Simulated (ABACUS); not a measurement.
Band-structure run of Bi

System: Bi (1 atom in the cell).
Method: Kohn-Sham DFT of a periodic cell, PBE, GBRV ultrasoft 1.5 PBE, no spin polarisation (ABACUS 3.10.1).

The structure derives from a Materials Project entry. It belongs to a series of runs on one base structure; here: bands on the converged density.

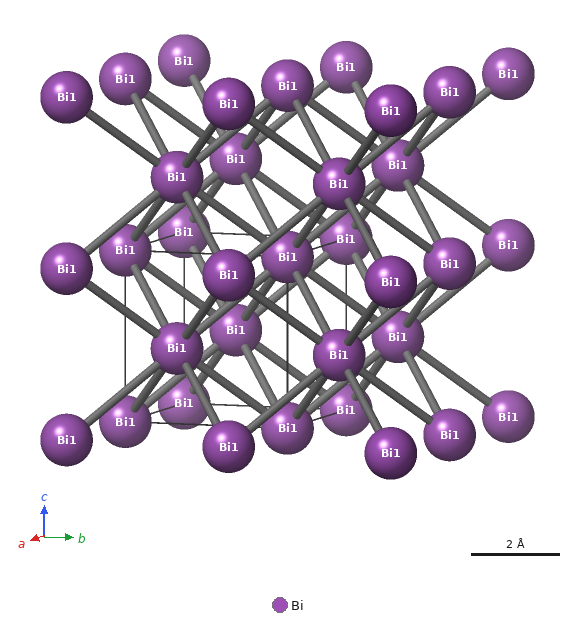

Fig. 1: The input geometry (ball-and-stick view of the cell 2 times as large as that of the calculation, set on its symmetry axes, repeated 2 × 2 × 2, seen slightly off an axis; atoms are numbered from 1 in the order of the input).

**Input file**
```
INPUT_PARAMETERS
suffix              Bi
calculation         nscf
basis_type          pw
pseudo_dir          ./
symmetry            -1
dft_functional      pbe
ecutwfc             40.0
pseudo_rcut         10
nspin               1
nbands              18
ks_solver           dav
smearing_method     fd
smearing_sigma      0.00367493
scf_thr             1e-08
scf_nmax            100
mixing_type         broyden
mixing_beta         0.7
ecutrho             320.0
init_chg            file
pw_diag_thr         1e-07
out_band            1
kpar                4
```

**File STRU**
```
ATOMIC_SPECIES
Bi 208.9804 bi_pbe_v1.uspp.F.UPF

LATTICE_CONSTANT
6.4854235633

LATTICE_VECTORS
-0.5773502692 0.5773502692 0.5773502692
0.5773502692 -0.5773502692 0.5773502692
0.5773502692 0.5773502692 -0.5773502692

ATOMIC_POSITIONS
Cartesian

Bi
0.0
1
0.0000000000 0.0000000000 0.0000000000 1 1 1
```

**File KPT**
```
K_POINTS
8
Line
0.00000000 0.00000000 0.00000000 10 // G
0.50000000 -0.50000000 0.50000000 10 // H
0.00000000 0.00000000 0.50000000 10 // N
0.00000000 0.00000000 0.00000000 10 // G
0.25000000 0.25000000 0.25000000 10 // P
0.50000000 -0.50000000 0.50000000 1 // H
0.25000000 0.25000000 0.25000000 10 // P
0.00000000 0.00000000 0.50000000 1 // N
```

Machine: 4 threads of Intel Xeon (Sapphire Rapids), 16 GiB of memory available, shared host.

Launched with:
```bash
OMP_NUM_THREADS=1 mpirun -np 4 abacus > log
```

**Log**
```
ABACUS v3.10.1

               Atomic-orbital Based Ab-initio Computation at UStc

 ------------------------------------------------------------------------------------

 READING GENERAL INFORMATION
                           global_out_dir = OUT.Bi/
                           global_in_card = INPUT
                               pseudo_dir = ./
                              orbital_dir =
                                    DSIZE = 4
                                    GSIZE = 1

 READING UNITCELL INFORMATION
                                    ntype = 1
                  lattice constant (Bohr) = 6.48542
              lattice constant (Angstrom) = 3.43194

 READING ATOM TYPE 1
                               atom label = Bi
                      L=0, number of zeta = 1
                      L=1, number of zeta = 1
                      L=2, number of zeta = 1
             number of atom for this type = 1

                        TOTAL ATOM NUMBER = 1
CARTESIAN COORDINATES ( UNIT =       6.485423563300 Bohr ).
    atom                   x                   y                   z     mag                  vx                  vy                  vz
tauc_Bi1            0.0000000000        0.0000000000        0.0000000000  0.0000        0.0000000000        0.0000000000        0.0000000000

                          Volume (Bohr^3) = 209.987
                             Volume (A^3) = 31.1169

 Lattice vectors: (Cartesian coordinate: in unit of a_0)
             -0.57735            +0.57735            +0.57735
             +0.57735            -0.57735            +0.57735
             +0.57735            +0.57735            -0.57735
 Reciprocal vectors: (Cartesian coordinate: in unit of 2 pi/a_0)
                   +0           +0.866025           +0.866025
            +0.866025                  +0           +0.866025
            +0.866025           +0.866025                  +0
 The esolver type has been set to : ksdft_pw

                PAO radial cut off (Bohr) = 10

 Read in pseudopotential file is bi_pbe_v1.uspp.F.UPF
                     pseudopotential type = US
          exchange-correlation functional = PBE
                 nonlocal core correction = 1
                        valence electrons = 15
                                     lmax = 2
                           number of zeta = 3
                     number of projectors = 6
                           L of projector = 0
                           L of projector = 0
                           L of projector = 1
                           L of projector = 1
                           L of projector = 2
                           L of projector = 2
     initial pseudo atomic orbital number = 9

 SETUP THE ELECTRONS NUMBER
            electron number of element Bi = 15
      total electron number of element Bi = 15
            AUTOSET number of electrons:  = 15
                           occupied bands = 8
                                   NBANDS = 18
                                   NLOCAL = 9

%%%%%%%%%%%%%%%%%%%%%%%%%%%%%%%%%%%%%%%%%%%%%%%%%%%%%%%%%%%%%%%%%%%%%%%%%%%%%%%%%%%%%%%%%%%%%%%%%%%%%%%%%%
 Warning: the number of valence electrons in pseudopotential > 5 for Bi: [Xe] 4f14 5d10 6s2 6p3
 Pseudopotentials with additional electrons can yield (more) accurate outcomes, but may be less efficient.
 If you're confident that your chosen pseudopotential is appropriate, you can safely ignore this warning.
%%%%%%%%%%%%%%%%%%%%%%%%%%%%%%%%%%%%%%%%%%%%%%%%%%%%%%%%%%%%%%%%%%%%%%%%%%%%%%%%%%%%%%%%%%%%%%%%%%%%%%%%%%

 SETUP THE PLANE WAVE BASIS
 energy cutoff for charge/potential (unit:Ry) = 160
            fft grid for charge/potential = [ 27, 27, 27 ]
                        fft grid division = [ 1, 1, 1 ]
        big fft grid for charge/potential = [ 40, 40, 40 ]
                                     nbxx = 64000
                                     nrxx = 19683

 SETUP PLANE WAVES FOR CHARGE/POTENTIAL
                    number of plane waves = 7107
                         number of sticks = 499

 PARALLEL PW FOR CHARGE/POTENTIAL
     PROC   COLUMNS(POT)             PW
        1            499           7107
 --------------- sum -------------------
        1            499           7107
                            number of |g| = 106
                                  max |g| = 169.5
                                  min |g| = 0

 energy cutoff for dense charge/potential (unit:Ry) = 320
      fft grid for dense charge/potential = [ 40, 40, 40 ]
                                     nrxx = 64000

 SETUP PLANE WAVES FOR dense CHARGE/POTENTIAL
                    number of plane waves = 20377
                         number of sticks = 1019

 PARALLEL PW FOR dense CHARGE/POTENTIAL
     PROC   COLUMNS(POT)             PW
        1           1019          20377
 --------------- sum -------------------
        1           1019          20377
                            number of |g| = 210
                                  max |g| = 340.5
                                  min |g| = 0

----------- Double Check Mixing Parameters Begin ------------
mixing_type: broyden
mixing_beta: 0.7
mixing_gg0: 1
mixing_gg0_min: 0.1
mixing_ndim: 8
----------- Double Check Mixing Parameters End ------------

 SETUP K-POINTS
                                    nspin = 1
                                   nkstot = 62
K-POINTS DIRECT COORDINATES
 KPOINTS    DIRECT_X    DIRECT_Y    DIRECT_Z  WEIGHT
       1  0.00000000  0.00000000  0.00000000  1.0000
       2  0.05000000 -0.05000000  0.05000000  1.0000
       3  0.10000000 -0.10000000  0.10000000  1.0000
       4  0.15000000 -0.15000000  0.15000000  1.0000
       5  0.20000000 -0.20000000  0.20000000  1.0000
       6  0.25000000 -0.25000000  0.25000000  1.0000
       7  0.30000000 -0.30000000  0.30000000  1.0000
       8  0.35000000 -0.35000000  0.35000000  1.0000
       9  0.40000000 -0.40000000  0.40000000  1.0000
      10  0.45000000 -0.45000000  0.45000000  1.0000
      11  0.50000000 -0.50000000  0.50000000  1.0000
      12  0.45000000 -0.45000000  0.50000000  1.0000
      13  0.40000000 -0.40000000  0.50000000  1.0000
      14  0.35000000 -0.35000000  0.50000000  1.0000
      15  0.30000000 -0.30000000  0.50000000  1.0000
      16  0.25000000 -0.25000000  0.50000000  1.0000
      17  0.20000000 -0.20000000  0.50000000  1.0000
      18  0.15000000 -0.15000000  0.50000000  1.0000
      19  0.10000000 -0.10000000  0.50000000  1.0000
      20  0.05000000 -0.05000000  0.50000000  1.0000
      21  0.00000000  0.00000000  0.50000000  1.0000
      22  0.00000000  0.00000000  0.45000000  1.0000
      23  0.00000000  0.00000000  0.40000000  1.0000
      24  0.00000000  0.00000000  0.35000000  1.0000
      25  0.00000000  0.00000000  0.30000000  1.0000
      26  0.00000000  0.00000000  0.25000000  1.0000
      27  0.00000000  0.00000000  0.20000000  1.0000
      28  0.00000000  0.00000000  0.15000000  1.0000
      29  0.00000000  0.00000000  0.10000000  1.0000
      30  0.00000000  0.00000000  0.05000000  1.0000
[... 32 further k points ...]

           k-point number in this process = 16
       minimum distributed K point number = 15

[... K-POINTS CARTESIAN COORDINATES: 16 rows ...]

[... K-POINTS DIRECT COORDINATES: 16 rows ...]

 SETUP PLANE WAVES FOR WAVE FUNCTIONS
     energy cutoff for wavefunc (unit:Ry) = 40
              fft grid for wave functions = [ 27, 27, 27 ]
                    number of plane waves = 1289
                         number of sticks = 165

 PARALLEL PW FOR WAVE FUNCTIONS
     PROC   COLUMNS(POT)             PW
        1            165           1289
 --------------- sum -------------------
        1            165           1289

 SETUP NONLOCAL PSEUDOPOTENTIALS IN PLANE WAVE BASIS
 Bi non-local projectors:
 projector 1 L=0
 projector 2 L=0
 projector 3 L=1
 projector 4 L=1
 projector 5 L=2
 projector 6 L=2
      TOTAL NUMBER OF NONLOCAL PROJECTORS = 18

 Init Non-Local PseudoPotential table :
 Init Non-Local-Pseudopotential done.

                                     npwx = 935

 Make real space PAO into reciprocal space.
       max mesh points in Pseudopotential = 789
     dq(describe PAO in reciprocal space) = 0.01
                                    max q = 763

 number of pseudo atomic orbitals for Bi is 3
WARNING: norm of atomic wavefunction # 3 of atomic type Bi is 0.99999, renormalized

 -------------------------------------------
 NONSELF-CONSISTENT
 -------------------------------------------
                                 init_chg = file
 try to read charge from file
 Read in the charge density: OUT.Bi//Bi-CHARGE-DENSITY.restart

 PW ALGORITHM --------------- ION=   1  ELEC=   1--------------------------------
 k(1/62) Iter steps (avg)=9 threshold=1e-07
 k(2/62) Iter steps (avg)=8 threshold=1e-07
 k(3/62) Iter steps (avg)=9 threshold=1e-07
 k(4/62) Iter steps (avg)=12 threshold=1e-07
 k(5/62) Iter steps (avg)=21 threshold=1e-07
 k(6/62) Iter steps (avg)=18 threshold=1e-07
 k(7/62) Iter steps (avg)=22 threshold=1e-07
 k(8/62) Iter steps (avg)=17 threshold=1e-07
 k(9/62) Iter steps (avg)=14 threshold=1e-07
 k(10/62) Iter steps (avg)=15 threshold=1e-07
 k(11/62) Iter steps (avg)=11 threshold=1e-07
 k(12/62) Iter steps (avg)=15 threshold=1e-07
 k(13/62) Iter steps (avg)=15 threshold=1e-07
 k(14/62) Iter steps (avg)=19 threshold=1e-07
 k(15/62) Iter steps (avg)=27 threshold=1e-07
 k(16/62) Iter steps (avg)=19 threshold=1e-07
[... levels at 16 k points of this process ...]

 Density error is 0.00000000000
                          Error Threshold = 1.00000000000e-07
----------------------------------------------------------
     Energy           Rydberg                 eV
----------------------------------------------------------
 E_KohnSham     -185.2716322493      -2520.7498763508
 E_KS(sigma->0) -185.2715350726      -2520.7485541945
 E_Harris       -185.2716322493      -2520.7498763508
 E_band         -5.9347049831        -80.7458037186
 E_one_elec     -42.7851137417       -582.1213364655
 E_Hartree      31.4848056967        428.3727578975
 E_xc           -64.6297071943       -879.3322779135
 E_Ewald        -109.3414226566      -1487.6663755566
 E_entropy(-TS) -0.0001943533        -0.0026443127
 E_descf        0.0000000000         0.0000000000
 E_exx          0.0000000000         0.0000000000
 E_Fermi        0.8313458212         11.3110401765
----------------------------------------------------------

 charge density convergence is achieved
 final etot is -2520.7498764 eV
 EFERMI = 11.311040177 eV

 STATE ENERGY(eV) AND OCCUPATIONS    NSPIN == 1
 1/16 kpoint (Cartesian) = 0.0000 0.0000 0.0000 (935 pws)
       1       -11.1881      0.0322581
       2       -11.1881      0.0322581
       3       -11.1881      0.0322581
       4       -11.0593      0.0322581
       5       -11.0593      0.0322581
       6       -1.68013      0.0322581
       7        16.9597    2.78575e-51
       8        16.9597    2.78575e-51
       9        16.9597    2.78575e-51
      10        20.9422    7.14126e-86
      11        22.4515        0.00000
      12        22.4515        0.00000
      13        22.4515        0.00000
      14        23.5319        0.00000
      15        23.5319        0.00000
      16        23.5319        0.00000
      17        24.6320        0.00000
      18        24.6320        0.00000

 2/16 kpoint (Cartesian) = 0.0000 0.086603 0.0000 (931 pws)
       1       -11.1845      0.0322581
       2       -11.1845      0.0322581
       3       -11.1834      0.0322581
       4       -11.0626      0.0322581
       5       -11.0589      0.0322581
       6       -1.58887      0.0322581
       7        16.1630    2.31666e-44
       8        16.6630    1.05254e-48
       9        16.6630    1.05254e-48
      10        21.6300        0.00000
      11        21.6861        0.00000
      12        22.0287        0.00000
      13        22.0287        0.00000
      14        23.5798        0.00000
      15        24.4915        0.00000
      16        24.4915        0.00000
      17        24.9672        0.00000
      18        25.6294        0.00000

 3/16 kpoint (Cartesian) = 0.0000 0.17321 0.0000 (907 pws)
       1       -11.1738      0.0322581
       2       -11.1738      0.0322581
       3       -11.1693      0.0322581
       4       -11.0720      0.0322581
       5       -11.0580      0.0322581
       6       -1.31690      0.0322581
       7        14.6952    1.30115e-31
       8        15.8708    8.00367e-42
       9        15.8708    8.00367e-42
      10        20.3708    6.55651e-81
      11        21.8663        0.00000
      12        21.8663        0.00000
      13        22.7977        0.00000
      14        23.7249        0.00000
      15        26.1264        0.00000
      16        26.1599        0.00000
      17        26.1599        0.00000
      18        27.4120        0.00000

 4/16 kpoint (Cartesian) = 0.0000 0.25981 0.0000 (899 pws)
       1       -11.1563      0.0322581
       2       -11.1563      0.0322581
       3       -11.1479      0.0322581
       4       -11.0871      0.0322581
       5       -11.0610      0.0322581
       6      -0.870756      0.0322581
       7        13.2373    5.98442e-19
       8        14.8186    1.10172e-32
       9        14.8186    1.10172e-32
      10        19.1955    1.05891e-70
      11        22.1775        0.00000
      12        22.1775        0.00000
      13        23.5890        0.00000
      14        23.9708        0.00000
      15        27.6614        0.00000
      16        28.0670        0.00000
      17        28.0670        0.00000
      18        29.4414        0.00000

 5/16 kpoint (Cartesian) = 0.0000 0.34641 0.0000 (903 pws)
       1       -11.1330      0.0322581
       2       -11.1330      0.0322581
       3       -11.1211      0.0322581
       4       -11.1062      0.0322581
       5       -11.0707      0.0322581
       6      -0.264597      0.0322581
       7        11.9643    6.82645e-08
       8        13.7138    4.35321e-23
       9        13.7138    4.35321e-23
      10        18.1693    8.67183e-62
      11        22.8446        0.00000
      12        22.8446        0.00000
      13        24.2661        0.00000
      14        24.3220        0.00000
      15        26.6669        0.00000
      16        30.0795        0.00000
      17        30.0795        0.00000
      18        31.6173        0.00000

 6/16 kpoint (Cartesian) = 0.0000 0.43301 0.0000 (900 pws)
       1       -11.1276      0.0322581
       2       -11.1047      0.0322581
       3       -11.1047      0.0322581
       4       -11.0912      0.0322581
       5       -11.0885      0.0322581
       6       0.474370      0.0322581
       7        10.9390      0.0322391
       8        12.6754    4.54884e-14
       9        12.6754    4.54884e-14
      10        17.3046    2.81252e-54
      11        23.7806        0.00000
      12        23.7806        0.00000
      13        24.1412        0.00000
      14        24.7819        0.00000
      15        25.0988        0.00000
      16        32.0782        0.00000
      17        32.0782        0.00000
      18        33.8525        0.00000

[... levels at 10 further k points ...]

 --------------------------------------------
 !FINAL_ETOT_IS -2520.749876350833 eV
 --------------------------------------------

 Output bands in file: OUT.Bi/BANDS_1.dat
```

**Standard output**
```
ABACUS v3.10.1

               Atomic-orbital Based Ab-initio Computation at UStc

Local thread limit: 96

%%%%%%%%%%%%%%%%%%%%%%%%%%%%%%%%%%%%%%%%%%%%%%%%%%%%%%%%%%%%%%%%%%%%%%%%%%%%%%%%%%%%%%%%%%%%%%%%%%%%%%%%%
 Warning: the number of valence electrons in pseudopotential > 5 for Bi: [Xe] 4f14 5d10 6s2 6p3
 Pseudopotentials with additional electrons can yield (more) accurate outcomes, but may be less efficient.
 If you're confident that your chosen pseudopotential is appropriate, you can safely ignore this warning.
%%%%%%%%%%%%%%%%%%%%%%%%%%%%%%%%%%%%%%%%%%%%%%%%%%%%%%%%%%%%%%%%%%%%%%%%%%%%%%%%%%%%%%%%%%%%%%%%%%%%%%%%%

 UNIFORM GRID DIM        : 27 * 27 * 27
 UNIFORM GRID DIM(BIG)   : 40 * 40 * 40
 UNIFORM GRID DIM(DENSE) : 40 * 40 * 40
 ---------------------------------------------------------
 ---------------------------------------------------------
 SPIN    KPOINTS         PROCESSORS  THREADS
 1       62              4           4
 ---------------------------------------------------------
 Use plane wave basis
 ---------------------------------------------------------
 ELEMENT NATOM       XC
 Bi      1
 ---------------------------------------------------------
 Initial plane wave basis and FFT box
 ---------------------------------------------------------
 -------------------------------------------
 NONSELF-CONSISTENT :
 -------------------------------------------
 START CHARGE      : file
 ITER       ETOT/eV          EDIFF/eV         DRHO     TIME/s
 DA1     -2.52074988e+03   0.00000000e+00   0.0000e+00   2.41
```

**Results in brief**

```csv
quantity,value
outcome,converged
space group (tolerance 0.01 Å),Im-3m (229)
electrons treated,15
Fermi energy of the self-consistent step,11.787 eV
wall time,4.1 s (CPU time 16 s)
peak memory,0.48 GiB
```

Spin–orbit coupling is left out, which matters for Bi.
